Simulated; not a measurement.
# BaBi3 (Pm-3m): electron–phonon coupling and resistivity, part 2 of 3

How good a conductor is BaBi3 (Pm-3m) when only phonons scatter, and how much computing does the answer need?

DFT PBEsol, scalar-relativistic, plane waves, PAW.

So far. Step 2 (Relaxing cell and atoms): The largest force is now zero by symmetry and the largest stress component 0.030 GPa, small enough for phonons. The relaxed cell has a = 5.055 Å (conventional setting).

### 3. Lattice stability: q 2×2×2, k 4×4×4

Before any scattering is computed, the phonons show whether the structure is a minimum.

File input.yaml:

```yaml
crystal:
  lattice:
    - [5.0549891247, 0.0, 0.0]
    - [0.0, 5.0549891247, 0.0]
    - [0.0, 0.0, 5.0549891247]
  atoms:
    - { symbol: Ba, position: [0.0, 0.0, 0.0] }
    - { symbol: Bi, position: [0.0, 0.5, 0.5] }
    - { symbol: Bi, position: [0.5, 0.0, 0.5] }
    - { symbol: Bi, position: [0.5, 0.5, 0.0] }
kpoints:
  mp_grid: { grid: [4, 4, 4] }
hamiltonian:
  xc: pbesol
scf:
  occupations: { method: methfessel_paxton, width: 0.2 }
output:
  eigenvalues: true
phonons:
  method: dfpt
  qmesh: [2, 2, 2]
  temperatures: { t_max: 1000, t_step: 50 }
  qpath:
    path:
      - [[0.0, 0.0, 0.0], [0.0, 0.5, 0.0], [0.5, 0.5, 0.0], [0.0, 0.0, 0.0], [0.5, 0.5, 0.5], [0.0, 0.5, 0.0]]
      - [[0.5, 0.5, 0.5], [0.5, 0.5, 0.0]]
    npoints: 10
```

Started as:

```
$ dft run input.yaml --threads 8 --pin off --max-ram 16384MiB --backend cpu --events-out ev --progress --plain --runs-dir out
```

Numbers of over 12 decimals in the logs are rounded to 6 here.

The log of the run:

```text
[...]
Crystal: 4 atoms, lattice volume = 129.170 Å³
Basis set: ecut = 420 eV, 2517 PW (Γ), exchange–correlation on 72×72×72 points (8 copies of the dense FFT grid, shifted against one another)
Bands: 33, of which v1, the nominal top of the filled ones, is band 28 counted from 1 (27 counted from 0)
Symmetry: 48 space group operations
k-points: 10 of 64
[...]
SCF iter   1: F=—  HF=-42590.912292 eV  |F-HF|=—  |Δ(HF+E_count)|=         —  Δρ=2.14e-3  dr2=1.02e-2  ethr=1.77e-3  ⟨swp⟩=8.2  Hψ=1580  notcnv=0
[...]
SCF iter   8: F=-42590.907939 eV  HF=-42590.907939 eV  |F-HF|=0.00e0  |Δ(HF+E_count)|=  1.16e-10  S|Δr|=    0.00e0  Δρ=7.05e-8  dr2=8.55e-12  ethr=1.00e-12  ⟨swp⟩=10.1  Hψ=2089  notcnv=0
SCF 1 converged in 8 iterations: F = -42590.907939 eV  dr2 = 8.55e-12
[...]
phonons: the bands overlap, so this run is a metal and interpolates without the dipole-dipole term. If the crystal is really an insulator or semiconductor, its LO-TO splitting is missing
NSCF: frozen V_eff on 10 k-points
[...]
DFPT response loops at q = (0, 0, 0) (fractional): preconditioner auto → Kerker (q_TF=auto, 2.366 Å⁻¹) (partly filled bands, converged f_vac=0.000); β = 1.00, the filter's whole step (`scf.mixing.beta` (0.50) is not read by the response loops under this deck's `scf.mixing.preconditioner`; to damp them name `kerker` or `kerker_dos`, under which they read `scf.mixing.beta`, and type it under 1.00, their step now; both keys bind the ground state too); Broyden in place of MSR1
[...]
SCF converged after 8 iterations
Stability not checked: this state was not tested for a lower state beside it, because cold or Methfessel-Paxton smearing, or corrected tetrahedra, fill the levels in a way that the test cannot read (fill_not_monotonic; see scf.lower_state_search)
Free energy (F): -42590.907939 eV
[...]
Internal energy: -42590.902808 eV  (E = F + TS)
E sigma→0 (E₀):  -42590.906656 eV
Entropy (-TS):   -0.005131 eV (-1.283 meV/atom)
Fermi energy:    11.244955 eV
[...]
--- Band table (eV; the first three rows and the last of 10) ---
  k-point 0: bands = [... 24 lower, 8.1818, 11.5010, 11.5010, 11.5010, 13.0376, 13.0376, 13.5934, 13.7746, ... 1 higher]
  k-point 1: bands = [... 24 lower, 8.6599, 10.0879, 10.8187, 10.8187, 12.4196, 13.5873, 13.5873, 13.7856, ... 1 higher]
  k-point 2: bands = [... 24 lower, 9.3699, 9.7288, 10.5188, 10.5188, 10.7272, 12.9071, 12.9071, 14.0106, ... 1 higher]
  k-point 9: bands = [... 24 lower, 8.2835, 8.2835, 14.0682, 14.3155, 14.3155, 14.3155, 14.6435, 14.6435, ... 1 higher]
--- Phonons (Γ-DFPT): 3 representative perturbations + reference (Σ response iterations 9) ---
  ASR residual: 9.671e-5 → 0.000e0 eV/Å²; symmetrization residual: 1.071e-5 eV/Å²
  ASR residual per site (eV/Å²): 3.56e-5 9.67e-5 9.67e-5 9.67e-5
  Γ frequencies (cm⁻¹): 0.00 0.00 0.00 40.08 40.08 40.08 71.67 71.67 71.67 111.75 111.75 111.75
--- Phonons (arbitrary-q DFPT): 4 irreducible q on the 2×2×2 mesh ---
  q = [0.0000, 0.0000, 0.0000] (star 1, of the zone-centre solve; hermiticity 4.42e-6, symmetrization 2.73e-12): -0.00 0.00 0.00 40.08 40.08 40.08 71.67 71.67 71.67 111.75 111.75 111.75
  q = [0.0000, 0.0000, -0.5000] (star 3, 7 solved perturbations in 171 linear systems a pass and spin channel, the states on 27 of 64 k-point pairs; hermiticity 4.15e-6, symmetrization 6.71e-12): 32.78 32.78 39.24 50.62 50.62 66.16 66.16 72.67 73.17 84.55 105.97 105.97
[...]
sum rule: each row above includes the acoustic sum rule's correction from the zone centre's row sums; it moved no ω² by more than (0.35 cm⁻¹)²
  mesh force constants: q→R imaginary residual 2.06e-17; ASR residual 9.671e-5 → 0.000e0 eV/Å²; symmetrization residual 4.441e-15 eV/Å²
  interpolated dispersion: 62 rows × 12 modes
  density of states and harmonic sums: on the 12×12×12 q-mesh, interpolated from the force constants of a 2×2×2 supercell (no non-analytic term)
  largest difference from the sums on the solved wave vectors: F 1.07e-1 eV, S 1.40e-4 and C_V 3.22e-5 eV/K
  zero-point energy: 0.048102 eV/cell   skipped modes (ω ≤ 0): 3   left out of the sums: 1.45e-4 of the cell's modes: C_V's classical limit lies that fraction below 3 k_B per atom; for a crystal, a wire or a layer, F and S can be off by more, and a phonons.interpolated_qmesh denser along its periods is the remedy for the sampling
```

Elapsed: 37 s, on 8 threads of Arm Neoverse V2, shared host; peak memory 0.93 GiB.

This step gave:

* zero point energy: 0.04810 eV/cell
* share of imaginary modes in the plain interpolation between solved wavevectors: 0
* highest frequency, solved or plainly interpolated: 113.4 cm⁻¹
* Debye temperature (second moment): 131 K

Solved on the 2×2×2 mesh alone; all other wavevectors are interpolated. Phonon branches along the path, in cm⁻¹:

```csv
point,branch 1,branch 2,branch 3,branch 4,branch 9,branch 10,branch 11,branch 12
Γ,0,0,0,40,72,112,112,112
X,33,33,39,51,73,85,106,106
M,9,46,46,48,69,84,112,112
Γ,0,0,0,40,72,112,112,112
R,24,24,37,37,74,113,113,113
X,33,33,39,51,73,85,106,106
jump to R,24,24,37,37,74,113,113,113
M,9,46,46,48,69,84,112,112
```

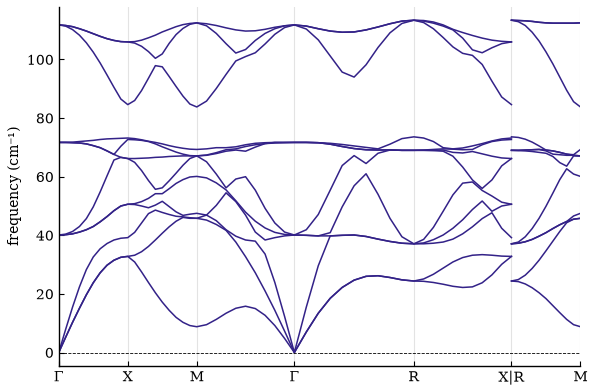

Phonon branches along the path.

Lowest modes at the softest wavevector of the mesh. The modes at q = (0.500, 0.000, 0.500) (shares of kinetic energy by element, %):

| mode | frequency (cm⁻¹) | Ba % | Bi % |
| --- | --- | --- | --- |
| 1 | 8.8 | 0 | 100 |
| 2 | 45.8 | 30 | 70 |
| 3 | 45.8 | 30 | 70 |
| 4 | 47.5 | 0 | 100 |
| 5 | 60.1 | 0 | 100 |
| 6 | 67.1 | 0 | 100 |

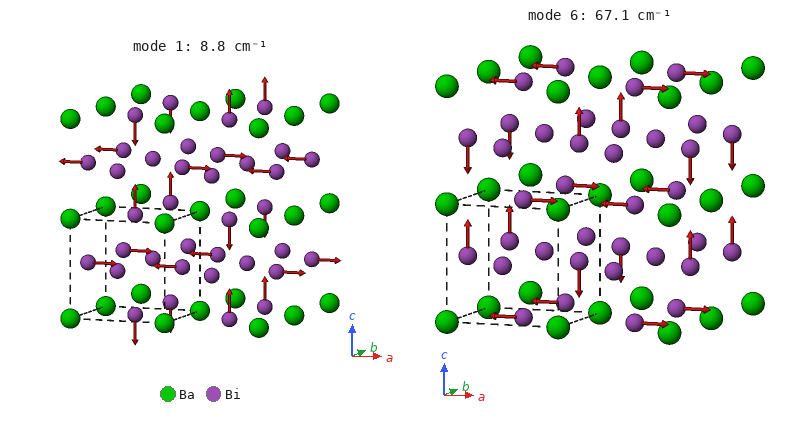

Displacement patterns of modes 1 and 6 at q = (0.500, 0.000, 0.500); arrows are exaggerated. 2×2×2 cells are drawn. Some periodic images of atoms are drawn too.

Among the solved wavevectors the lowest mode, translations apart, is 8.8 cm⁻¹, so these are real on this k mesh.

### 4. Coupling and resistivity: q 2×2×2, k 4×4×4, scattering 8×8×8

A first run on coarse meshes.

Edit input.yaml of step 3 so:

```diff
@@ -27 +27,6 @@
     npoints: 10
+  electrical_resistivity:
+    mesh: [8, 8, 8]
+    temperatures: [20.0, 50.0, 80.0, 100.0, 150.0, 200.0, 273.0, 300.0, 400.0, 500.0, 600.0, 800.0]
+  superconductivity: { mesh: [8, 8, 8], eliashberg_equations: false }
+  electron_occupations: "off"
```

The log of the run:

```text
[...]
Crystal: 4 atoms, lattice volume = 129.170 Å³
Basis set: ecut = 420 eV, 2517 PW (Γ), exchange–correlation on 72×72×72 points (8 copies of the dense FFT grid, shifted against one another)
Bands: 33, of which v1, the nominal top of the filled ones, is band 28 counted from 1 (27 counted from 0)
Symmetry: 48 space group operations
k-points: 10 of 64
[...]
SCF iter   1: F=—  HF=-42590.912292 eV  |F-HF|=—  |Δ(HF+E_count)|=         —  Δρ=2.14e-3  dr2=1.02e-2  ethr=1.77e-3  ⟨swp⟩=8.2  Hψ=1580  notcnv=0
[...]
SCF iter   8: F=-42590.907939 eV  HF=-42590.907939 eV  |F-HF|=0.00e0  |Δ(HF+E_count)|=  1.16e-10  S|Δr|=    0.00e0  Δρ=7.05e-8  dr2=8.55e-12  ethr=1.00e-12  ⟨swp⟩=10.1  Hψ=2089  notcnv=0
SCF 1 converged in 8 iterations: F = -42590.907939 eV  dr2 = 8.55e-12
[...]
SCF iter   1: F=—  HF=-42590.912292 eV  |F-HF|=—  |Δ(HF+E_count)|=         —  Δρ=2.14e-3  dr2=1.02e-2  ethr=1.77e-3  ⟨swp⟩=8.2  Hψ=1580  notcnv=0
[...]
SCF iter   8: F=-42590.907939 eV  HF=-42590.907939 eV  |F-HF|=7.28e-12  |Δ(HF+E_count)|=  3.27e-10  S|Δr|=    0.00e0  Δρ=7.04e-8  dr2=8.46e-12  ethr=1.00e-12  ⟨swp⟩=3.9  Hψ=1097  notcnv=0
SCF 2 converged in 8 iterations: F = -42590.907939 eV  dr2 = 8.46e-12
[...]
SCF converged after 8 iterations
[...]
Free energy (F): -42590.907939 eV
[...]
Internal energy: -42590.902808 eV  (E = F + TS)
E sigma→0 (E₀):  -42590.906656 eV
Entropy (-TS):   -0.005131 eV (-1.283 meV/atom)
Fermi energy:    11.244955 eV
[...]
--- Band table (eV; the first three rows and the last of 10) ---
  k-point 0: bands = [... 24 lower, 8.1818, 11.5010, 11.5010, 11.5010, 13.0376, 13.0376, 13.5934, 13.7746, ... 1 higher]
  k-point 1: bands = [... 24 lower, 8.6599, 10.0879, 10.8187, 10.8187, 12.4196, 13.5873, 13.5873, 13.7856, ... 1 higher]
  k-point 2: bands = [... 24 lower, 9.3699, 9.7288, 10.5188, 10.5188, 10.7272, 12.9071, 12.9071, 14.0106, ... 1 higher]
  k-point 9: bands = [... 24 lower, 8.2835, 8.2835, 14.0682, 14.3155, 14.3155, 14.3155, 14.6435, 14.6435, ... 1 higher]
[...]
ASR residual: 9.196e-5 → 0.000e0 eV/Å²; symmetrization residual: 1.793e-7 eV/Å²
  ASR residual per site (eV/Å²): 2.79e-5 9.20e-5 9.20e-5 9.20e-5
[...]
--- Phonons (arbitrary-q DFPT): 4 irreducible q on the 2×2×2 mesh ---
[...]
interpolated dispersion: 62 rows × 12 modes
[...]
--- Electrical resistivity: potentials and phonons of a 2×2×2 supercell ---
  scattering by harmonic phonons alone, with no dipole-dipole term; scattering by other electrons, impurities, surfaces and spin disorder is left out, and so is spin–orbit coupling
  the resistivity is that of a variational response, whose dependence on the energy is improved iteratively
  at the Fermi level of each mesh (of a tensor a third of its trace):
           mesh   spin    states/(eV spin)  plasma energy (eV)         λ      λ_tr    ħω_log (meV)
          8×8×8                     1.0466              6.0721    1.1502    1.2239           4.001
          4×4×4                     0.9312              5.0313    1.0082    1.0851           4.189
  resistivity on the deck's mesh, µΩ·cm:
     T (K)       trace/3  mesh converged            xx            yy            zz    lowest order   relaxation time
     20.00      1.2969e0              no      1.2969e0      1.2969e0      1.2969e0        1.5529e0          1.1920e0
     50.00      5.4757e0              no      5.4757e0      5.4757e0      5.4757e0        5.9035e0          5.0180e0
     80.00      9.5552e0              no      9.5552e0      9.5552e0      9.5552e0        1.0181e1          8.7759e0
    100.00      1.2206e1              no      1.2206e1      1.2206e1      1.2206e1        1.2978e1          1.1218e1
    150.00      1.8743e1              no      1.8743e1      1.8743e1      1.8743e1        1.9899e1          1.7242e1
    200.00      2.5249e1              no      2.5249e1      2.5249e1      2.5249e1        2.6800e1          2.3235e1
    273.00      3.4770e1              no      3.4770e1      3.4770e1      3.4770e1        3.6912e1          3.2010e1
    300.00      3.8305e1              no      3.8305e1      3.8305e1      3.8305e1        4.0668e1          3.5269e1
    400.00      5.1458e1              no      5.1458e1      5.1458e1      5.1458e1        5.4649e1          4.7398e1
    500.00      6.4693e1              no      6.4693e1      6.4693e1      6.4693e1        6.8713e1          5.9608e1
    600.00      7.7993e1              no      7.7993e1      7.7993e1      7.7993e1        8.2841e1          7.1878e1
    800.00      1.0478e2              no      1.0478e2      1.0478e2      1.0478e2        1.1130e2          9.6630e1
  mean free path at 20 K (of a tensor a third of its trace): 130 nm by what each carries, 103 by the Fermi surface alone
  Hall coefficient in a weak field at 20 K (a third of the trace): 2.531e-10 m³/C (how far it moves between the two finest meshes is not known); by each state's relaxation time: 2.492e-10 m³/C; by a constant relaxation time: 1.496e-10 m³/C
[...]
the resistivity times a path that all electrons share, by the Fermi surface of the deck's mesh alone (a third of the trace): 1.340e-15 Ω·m²
  not converged in the mesh (λ; λ_tr; the resistivity at 20 K by 25.23 %; the resistivity at 50 K by 27.87 %; the resistivity at 80 K by 30.70 %; the resistivity at 100 K by 32.18 %; the resistivity at 150 K by 34.54 %; the resistivity at 200 K by 35.74 %; the resistivity at 273 K by 36.50 %; the resistivity at 300 K by 36.61 %; the resistivity at 400 K by 36.58 %; the resistivity at 500 K by 36.20 %; the resistivity [...]
  vibrations of 8 cells: unjudged by the run; compare a larger repeat
  the changes of the potential over all sites missed a rigid shift's by 0.00 % (the site terms' by 0.04 %)
  between the force constants' wavevectors the phonons are obtained by Fourier interpolation alone: phonons.electron_occupations is off
--- Superconductivity: potentials and phonons of a 2×2×2 supercell ---
  pairing by harmonic phonons, in the closed forms alone; spin fluctuations are left out, and so is spin–orbit coupling
           mesh         λ    ħω_log (meV)  μ* declared at (meV)
          8×8×8    1.1502           4.001                5.773
          4×4×4    1.0082           4.189                6.017
  λ by the species' shares of the modes' patterns: Ba 0.1282, Bi 1.0220
  transition temperature on the deck's mesh (K), isotropic and anisotropic, restricted to the Fermi surface (FSR) and over the full bandwidth (FBW), and the last with the density of states resolved in a narrower window:
        μ*   McMillan   Allen–Dynes      iso. FSR      iso. FBW    aniso. FSR    aniso. FBW  narrow window
      0.08      4.257         4.699             -             -             -             -              -
      0.10      3.940         4.309             -             -             -             -              -
      0.12      3.627         3.934             -             -             -             -              -
      0.13      3.472         3.752             -             -             -             -              -
      0.14      3.318         3.574             -             -             -             -              -
      0.16      3.014         3.227             -             -             -             -              -
      0.20      2.427         2.574             -             -             -             -              -
  not judged without the Eliashberg equations: between neighbouring meshes, the two finest first, λ moves by 12.35 %
  vibrations of 8 cells: unjudged by the run; compare a larger repeat
[...]
```

Elapsed: 59 s, on 8 threads; peak memory 1.5 GiB.

This step gave:

```yaml
resistivity_at_300_k: 38.3 μΩ cm
coupling_constant_lambda: 1.15
density_of_states_at_the_fermi_level: 1.047 states/eV a spin and cell
log_mean_phonon_energy_omega_log: 4.001 meV
transport_coupling_constant_lambda_tr: 1.224, 1.224, 1.224 (xx, yy, zz)
drude_plasma_energy: 6.072, 6.072, 6.072 eV (xx, yy, zz)
resistivity_times_mean_free_path: 13.4, 13.4, 13.4 × 10⁻¹⁶ Ω m² (xx, yy, zz)
second_moment_phonon_energy_omega: 5.773 meV
```

Resistivity, by row:

| T (K) | ρ_xx (μΩ cm) | ρ_yy | ρ_zz | ρ by Ziman's lowest order, mean | ρ by relaxation times, mean | within 2 % of the coarser mesh |
| --- | --- | --- | --- | --- | --- | --- |
| 20 | 1.297 | 1.297 | 1.297 | 1.553 | 1.192 | no |
| 50 | 5.476 | 5.476 | 5.476 | 5.903 | 5.018 | no |
| 80 | 9.555 | 9.555 | 9.555 | 10.18 | 8.776 | no |
| 100 | 12.21 | 12.21 | 12.21 | 12.98 | 11.22 | no |
| 150 | 18.74 | 18.74 | 18.74 | 19.9 | 17.24 | no |
| 200 | 25.25 | 25.25 | 25.25 | 26.8 | 23.24 | no |
| 273 | 34.77 | 34.77 | 34.77 | 36.91 | 32.01 | no |
| 300 | 38.3 | 38.3 | 38.3 | 40.67 | 35.27 | no |
| 400 | 51.46 | 51.46 | 51.46 | 54.65 | 47.4 | no |
| 500 | 64.69 | 64.69 | 64.69 | 68.71 | 59.61 | no |
| 600 | 77.99 | 77.99 | 77.99 | 82.84 | 71.88 | no |
| 800 | 104.8 | 104.8 | 104.8 | 111.3 | 96.63 | no |

Some states were left unconverged by the eigensolver. By its own test the run is not converged in the mesh. λ = 1.15 and 38.3 μΩ cm at 300 K. The run's own test puts 37 % between its two finest meshes on the component of the resistivity at 300 K that moves most, so it is not converged. By the run's own test λ moves by 12 % between its two finest scattering meshes.

### 5. Resistivity: q 2×2×2, k 4×4×4, scattering 8×8×8

The next rung changes the phonon self-energy between the q points, now taken in.

Edit input.yaml of step 4 so:

```diff
@@ -30,3 +30,2 @@
     temperatures: [20.0, 50.0, 80.0, 100.0, 150.0, 200.0, 273.0, 300.0, 400.0, 500.0, 600.0, 800.0]
-  superconductivity: { mesh: [8, 8, 8], eliashberg_equations: false }
-  electron_occupations: "off"
+  superconductivity: { mesh: [8, 8, 8] }
```

The log of the run:

```text
[...]
Crystal: 4 atoms, lattice volume = 129.170 Å³
Basis set: ecut = 420 eV, 2517 PW (Γ), exchange–correlation on 72×72×72 points (8 copies of the dense FFT grid, shifted against one another)
Bands: 33, of which v1, the nominal top of the filled ones, is band 28 counted from 1 (27 counted from 0)
Symmetry: 48 space group operations
k-points: 10 of 64
[...]
gaps at the Fermi level over the full bandwidth under μ* = 0.1, 1.211 K: 0.600 to 1.069 meV
[...]
not converged in the mesh (λ, the transition temperature): between neighbouring meshes, the two finest first, λ moves by 10.37 % and the anisotropic transition temperature over the full bandwidth at μ* = 0.13 by 14.33 %; converged means that the two finest part by at most 2.00 % and 5.00 %
  vibrations of 8 cells: unjudged by the run; compare a larger repeat
[...]
[key lines of the parts left out:]
SCF converged after 8 iterations
Free energy (F): -42590.907939 eV
Fermi energy:    11.244955 eV
```

Run time: 3 min. Hardware: 8 threads; peak memory 5.7 GiB; 22 min of CPU time.

This step gave:

```yaml
resistivity_at_300_k: 41.41 μΩ cm
coupling_constant_lambda: 1.165
log_mean_phonon_energy_omega_log: 4.581 meV
transport_coupling_constant_lambda_tr: 1.294, 1.294, 1.294 (xx, yy, zz)
second_moment_phonon_energy_omega: 5.736 meV
```

Phonon-limited, linearised Boltzmann equation on a 8x8x8 mesh. Resistivity, along x against temperature:

```csv
temperature (K),"resistivity, along x (μΩ cm)"
20,1.37
50,5.99
80,10.4
100,13.2
150,20.3
200,27.3
273,37.6
300,41.4
400,55.6
500,69.9
600,84.2
800,113
```

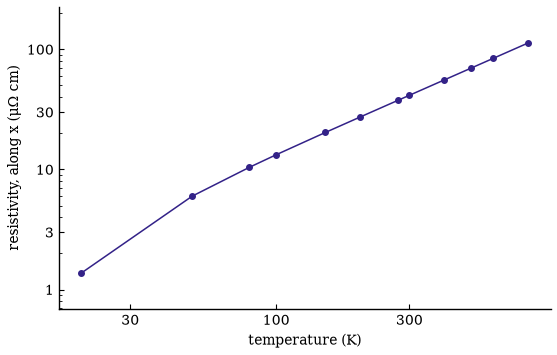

Resistivity, along x against temperature.

The run reports squared frequencies that differ by up to 49 % between the solve mesh and the fine mesh. Some states were left unconverged by the eigensolver. By its own test the run is not converged in the mesh. λ = 1.17 and 41.4 μΩ cm at 300 K, against 1.15 and 38.3 in the run with q 2×2×2, k 4×4×4, scattering 8×8×8 (+1.3 % and +8.1 %). The run's own test puts 36 % between its two finest meshes on the component of the resistivity at 300 K that moves most, more than that change; on the next coarser mesh the mean ρ changes by +7.7 % between the two runs, against +8.1 % on the finest. By the run's own test λ moves by 10 % between its two finest scattering meshes.

[end of part 2 of 3]

[Logs are printed without paths, hosts, clocks, repeated set-up lines and the standing remarks that a program may print on its own settings, such as how far it seeks lower states.]

[Hosts, paths, dates, database ids (printed as entryN), source tags and the programs' standing remarks are cut or masked in the printed files.]
